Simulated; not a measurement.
**Phonon calculation of Ba (part 1 of 2)**

System: Ba (1 atom in the cell).
Method: DFT, r2SCAN, all-electron LAPW, scalar-relativistic; harmonic phonons by finite displacements, no spin polarisation.

The structure derives from a Materials Project entry. Its volume is 0.97 times that of the source entry. It belongs to a series of runs on one base structure; here: volume scaled by 0.970. Figures and captions count atoms from 1; the log counts them from 0 in places.

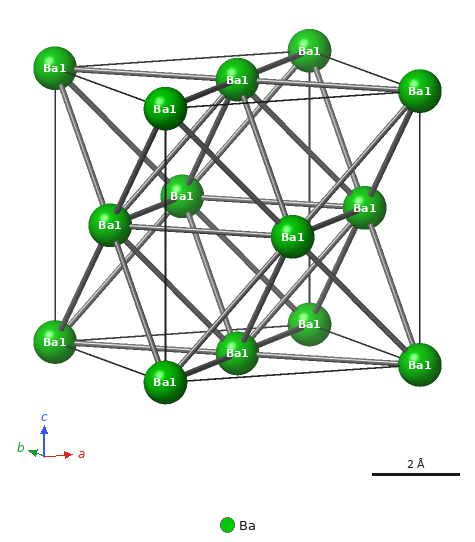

**Figure 1.** The structure as given in the input (ball-and-stick view of the cell 4 times as large as that of the calculation, set on its symmetry axes, seen slightly off an axis; atoms are numbered from 1 in the order of the input).

### The input
```yaml
crystal:
  lattice:
    - [0.0, 3.20000958831, 3.20000958831]
    - [3.20000958831, 0.0, 3.20000958831]
    - [3.20000958831, 3.20000958831, 0.0]
  atoms:
    - { symbol: Ba, position: [0.0, 0.0, 0.0] }
kpoints:
  mp_grid: { grid: [12, 12, 12] }
scf:
  occupations: { method: fermi_dirac, width: 0.1 }
hamiltonian:
  xc: r2scan
  pseudopotentials: { kind: all_electron, lapw: { basis_error: 0.001 } }
phonons:
  qmesh: [4, 4, 4]
  qpath:
    path:
      - [0.0, 0.0, 0.0]
      - [0.5, 0.0, 0.5]
      - [0.625, 0.25, 0.625]
      - [0.375, 0.375, 0.75]
      - [0.0, 0.0, 0.0]
      - [0.5, 0.5, 0.5]
      - [0.5, 0.25, 0.75]
      - [0.5, 0.0, 0.5]
    npoints: 6
  temperatures: { t_min: 0, t_max: 1000, t_step: 100 }
```

Command:
```bash
dft run input.yaml --threads 2 --pin off --max-ram 10240MiB --backend cpu --events-out ev --progress --plain --runs-dir out
```

### Output
```
LAPW: plane waves up to 4.351 Å⁻¹, error target 1.0e-3 eV per atom; small_component_spin mean_spin; Ba in spheres of 2.195 Å, 20 of its electrons in bands, Dirac shells [] (how accurate: hamiltonian.pseudopotentials.lapw.basis_error, Limitations)
Engine: dft, x86_64-unknown-linux-gnu
Pseudopotentials: kind: all_electron
Pseudopotential: Ba, LAPW, valence charge 20, lapw/all_electron/scalar/gaussian/Ba, Koelling and Harmon's equation, gaussian nucleus
Functional definition: r2SCAN
  parameter k0 = 0.174
  parameter k1 = 0.065
  parameter a1 = 4.9479
  exchange = r2scan_x(k0 = k0, k1 = k1, a1 = a1)
  correlation = r2scan_c
Crystal: 4 atoms, lattice volume = 262.146 Å³
Basis set: ecut = 72.12184560733772 eV, 359 PW (Γ), FFT grids on a1, a2, −a1+2a2+a3, exchange–correlation at level 3
Bands: 56, of which v1, the nominal top of the filled ones, is band 40 counted from 1 (39 counted from 0)
Symmetry: 16 space group operations
k-points: 121 of 432
Non-local potential: Ba, projectors of the file, none
Initial density: superposition of atomic densities (chi_scale 0.1, normalization cell)
Initial wavefunctions: plane waves of lowest kinetic energy (no species holds an atomic orbital)
Functional: x = r2scan, c = r2scan; τ floored in thin density (d = 2e-4 eV/Å³)
iter 1 solved again at ethr=5.07e-5 eV; its pass at ethr=1.00e-1 eV (dr2=4.06e-2 eV) is discarded
SCF iter   1: F=—  HF=-885601.923845 eV  |F-HF|=—  |Δ(HF+E_count)|=         —  Δρ=2.46e-3  dr2=4.07e-2  dr2_τ=8.34e-3  ethr=5.07e-5  ⟨swp⟩=7.1  Hψ=51256  notcnv=0
preconditioner: auto → Kerker (q_TF=auto, 2.239 Å⁻¹)  [metal: Δε(μ)=0.068 eV  Ē_g=2.962 eV  σ=0.100 eV  W_gap=0.17  n_scr=54 (ndim 8)  ℏωp=6.5 eV  f_vac=0.000  D(μ)=6.06/eV (n_scr^D=40)]
SCF iter   2: F=—  HF=-885602.080402 eV  |F-HF|=—  |Δ(HF+E_count)|=   1.57e-1  Δρ=2.21e-3  dr2=3.37e-2  dr2_τ=7.35e-3  ethr=5.07e-5  ⟨swp⟩=3.0  Hψ=22222  notcnv=0
SCF iter   3: F=—  HF=-885602.157397 eV  |F-HF|=—  |Δ(HF+E_count)|=   7.70e-2  Δρ=1.63e-3  dr2=1.91e-2  dr2_τ=1.48e-3  ethr=4.21e-5  ⟨swp⟩=3.0  Hψ=22791  notcnv=0  defer=1
SCF iter   4: F=—  HF=-885602.163274 eV  |F-HF|=—  |Δ(HF+E_count)|=   5.88e-3  Δρ=5.30e-4  dr2=2.15e-3  dr2_τ=1.51e-3  ethr=2.39e-5  ⟨swp⟩=3.0  Hψ=22857  notcnv=0  defer=2
iter 5 solved again at ethr=1.08e-7 eV; its pass at ethr=2.69e-6 eV (dr2=8.65e-5 eV) is discarded
SCF iter   5: F=—  HF=-885602.163721 eV  |F-HF|=—  |Δ(HF+E_count)|=         —  Δρ=1.15e-4  dr2=8.66e-5  dr2_τ=3.71e-6  ethr=1.08e-7  ⟨swp⟩=2.1  Hψ=35465  notcnv=0
the basis was enlarged: its passes take 2.5 MiB over the memory plan, 2 of 2 planned eigensolver slots
SCF iter   6: F=—  HF=-885602.163809 eV  |F-HF|=—  |Δ(HF+E_count)|=   8.87e-5  Δρ=4.91e-5  dr2=1.41e-5  dr2_τ=5.98e-7  ethr=1.08e-7  ⟨swp⟩=3.0  Hψ=22844  notcnv=0
SCF iter   7: F=—  HF=-885602.163816 eV  |F-HF|=—  |Δ(HF+E_count)|=   6.43e-6  Δρ=1.16e-5  dr2=7.95e-7  dr2_τ=1.53e-6  ethr=1.77e-8  ⟨swp⟩=3.0  Hψ=22844  notcnv=0
SCF iter   8: F=—  HF=-885602.163816 eV  |F-HF|=—  |Δ(HF+E_count)|=   2.44e-7  Δρ=5.04e-6  dr2=1.05e-7  dr2_τ=1.13e-7  ethr=9.93e-10  ⟨swp⟩=3.0  Hψ=22061  notcnv=0
SCF iter   9: F=—  HF=-885602.163816 eV  |F-HF|=—  |Δ(HF+E_count)|=   1.15e-7  Δρ=1.26e-6  dr2=5.84e-9  dr2_τ=1.13e-8  ethr=1.31e-10  ⟨swp⟩=3.0  Hψ=22844  notcnv=0
SCF iter  10: F=-885602.163816 eV  HF=-885602.163816 eV  |F-HF|=1.98e-9  |Δ(HF+E_count)|=   1.29e-8  Δρ=3.19e-7  dr2=2.31e-10  dr2_τ=5.09e-11  ethr=7.31e-12  ⟨swp⟩=3.0  Hψ=23309  notcnv=0
the search or the solves at the SCF's close seem to have found levels that the self-consistency loop had missed (the run counts 3). By its estimate they hold under 1e-12 electrons; where the run keeps them, the occupations were computed again with them
SCF 1 converged in 10 iterations: F = -885602.163816 eV  dr2 = 2.31e-10
Initial density: handed on by an earlier stage of this run
Initial wavefunctions: those handed on with the density
iter 1 solved again at ethr=1.00e-12 eV; its pass at ethr=1.00e-1 eV (dr2=7.72e-10 eV) is discarded
SCF iter   1: F=—  HF=-885602.163775 eV  |F-HF|=—  |Δ(HF+E_count)|=         —  Δρ=2.01e-6  dr2=6.93e-9  dr2_τ=1.73e-11  ethr=4.15e-12 (applied; sched 1.00e-12)  ⟨swp⟩=9.6  Hψ=46122  notcnv=5
preconditioner: auto → Kerker (q_TF=auto, 2.239 Å⁻¹)  [metal: Δε(μ)=0.055 eV  Ē_g=2.884 eV  σ=0.100 eV  W_gap=0.14  n_scr=54 (ndim 8)  ℏωp=6.5 eV  f_vac=0.000  D(μ)=6.20/eV (n_scr^D=40)]
SCF iter   2: F=-885602.163816 eV  HF=-885602.163816 eV  |F-HF|=2.34e-8  |Δ(HF+E_count)|=   4.08e-5  Δρ=8.65e-7  dr2=8.25e-10  dr2_τ=6.57e-11  ethr=4.15e-12 (applied; sched 1.00e-12)  ⟨swp⟩=5.6  Hψ=28983  notcnv=0
SCF 2 converged in 2 iterations: F = -885602.163816 eV  dr2 = 8.25e-10
[... from here on the iterations of each SCF are left out, up to the last one ...]
Symmetry: 2 space group operations
k-points: 121 of 432 (time reversal used)
Initial wavefunctions: plane waves of lowest kinetic energy (no species holds an atomic orbital; no wavefunctions were taken with the density)
preconditioner: auto → Kerker (q_TF=auto, 2.239 Å⁻¹)  [metal: Δε(μ)=0.055 eV  Ē_g=2.884 eV  σ=0.100 eV  W_gap=0.13  n_scr=54 (ndim 8)  ℏωp=6.5 eV  f_vac=0.000  D(μ)=6.20/eV (n_scr^D=40)]
SCF 3 converged in 9 iterations: F = -885602.163749 eV  dr2 = 1.66e-10
Symmetry: 1 space group operations
k-points: 218 of 432 (time reversal used)
SCF 4 converged in 8 iterations: F = -885602.163772 eV  dr2 = 4.66e-10
Basis set: ecut = 72.12184560733772 eV, 367 PW (Γ), FFT grids on a1, a2, −2a1−2a2+a3, exchange–correlation at level 3
Symmetry: 32 space group operations
k-points: 98 of 432
preconditioner: auto → Kerker (q_TF=auto, 2.239 Å⁻¹)  [metal: Δε(μ)=0.068 eV  Ē_g=2.962 eV  σ=0.100 eV  W_gap=0.17  n_scr=52 (ndim 8)  ℏωp=6.5 eV  f_vac=0.000  D(μ)=6.06/eV (n_scr^D=38)]
the basis was enlarged: its passes take 2.5 MiB over the memory plan, 2 of 2 planned eigensolver slots
SCF 5 converged in 10 iterations: F = -885602.163816 eV  dr2 = 2.22e-10
preconditioner: auto → Kerker (q_TF=auto, 2.239 Å⁻¹)  [metal: Δε(μ)=0.055 eV  Ē_g=2.883 eV  σ=0.100 eV  W_gap=0.13  n_scr=52 (ndim 8)  ℏωp=6.5 eV  f_vac=0.000  D(μ)=6.20/eV (n_scr^D=38)]
SCF 6 converged in 8 iterations: F = -885602.163762 eV  dr2 = 8.95e-10
Basis set: ecut = 72.12184560733772 eV, 349 PW (Γ), FFT grids on a1, a2, −2a1+2a2+a3, exchange–correlation at level 3
Symmetry: 64 space group operations
k-points: 56 of 432
preconditioner: auto → Kerker (q_TF=auto, 2.239 Å⁻¹)  [metal: Δε(μ)=0.068 eV  Ē_g=2.967 eV  σ=0.100 eV  W_gap=0.17  n_scr=56 (ndim 8)  ℏωp=6.5 eV  f_vac=0.000  D(μ)=6.06/eV (n_scr^D=48)]
the basis was enlarged: its passes take 2.5 MiB over the memory plan, 2 of 2 planned eigensolver slots
SCF 7 converged in 10 iterations: F = -885602.163816 eV  dr2 = 2.24e-10
preconditioner: auto → Kerker (q_TF=auto, 2.239 Å⁻¹)  [metal: Δε(μ)=0.055 eV  Ē_g=2.888 eV  σ=0.100 eV  W_gap=0.13  n_scr=56 (ndim 8)  ℏωp=6.5 eV  f_vac=0.000  D(μ)=6.20/eV (n_scr^D=48)]
SCF 8 converged in 9 iterations: F = -885602.163771 eV  dr2 = 3.77e-10
Basis set: ecut = 72.12184560733772 eV, 381 PW (Γ), FFT grids on a1, a2, 2a1−a2+a3, exchange–correlation at level 3
k-points: 50 of 432
preconditioner: auto → Kerker (q_TF=auto, 2.239 Å⁻¹)  [metal: Δε(μ)=0.068 eV  Ē_g=2.958 eV  σ=0.100 eV  W_gap=0.17  n_scr=44 (ndim 8)  ℏωp=6.5 eV  f_vac=0.000  D(μ)=6.06/eV (n_scr^D=36)]
the basis was enlarged: its passes take 2.5 MiB over the memory plan, 2 of 2 planned eigensolver slots
SCF 9 converged in 10 iterations: F = -885602.163816 eV  dr2 = 2.28e-10
preconditioner: auto → Kerker (q_TF=auto, 2.239 Å⁻¹)  [metal: Δε(μ)=0.055 eV  Ē_g=2.879 eV  σ=0.100 eV  W_gap=0.13  n_scr=44 (ndim 8)  ℏωp=6.5 eV  f_vac=0.000  D(μ)=6.20/eV (n_scr^D=36)]
SCF 10 converged in 8 iterations: F = -885602.163748 eV  dr2 = 2.81e-10
Basis set: ecut = 72.12184560733772 eV, 357 PW (Γ), FFT grids on a1, a2, −a1−a2+a3, exchange–correlation at level 3
Symmetry: 48 space group operations
k-points: 49 of 432
preconditioner: auto → Kerker (q_TF=auto, 2.239 Å⁻¹)  [metal: Δε(μ)=0.068 eV  Ē_g=2.975 eV  σ=0.100 eV  W_gap=0.17  n_scr=58 (ndim 8)  ℏωp=6.5 eV  f_vac=0.000  D(μ)=6.06/eV (n_scr^D=44)]
the basis was enlarged: its passes take 2.5 MiB over the memory plan, 2 of 2 planned eigensolver slots
SCF 11 converged in 10 iterations: F = -885602.163816 eV  dr2 = 2.27e-10
iter 1 solved again at ethr=5.40e-7 eV; its pass at ethr=1.00e-1 eV (dr2=4.32e-4 eV) is discarded
```

Cost: the r2SCAN phonon run behind this took 11 min of wall time on 2 threads of Intel Xeon Platinum 8375C (Ice Lake), with a peak memory of 1.4 GiB. The host was shared with other jobs. The program was a development build.
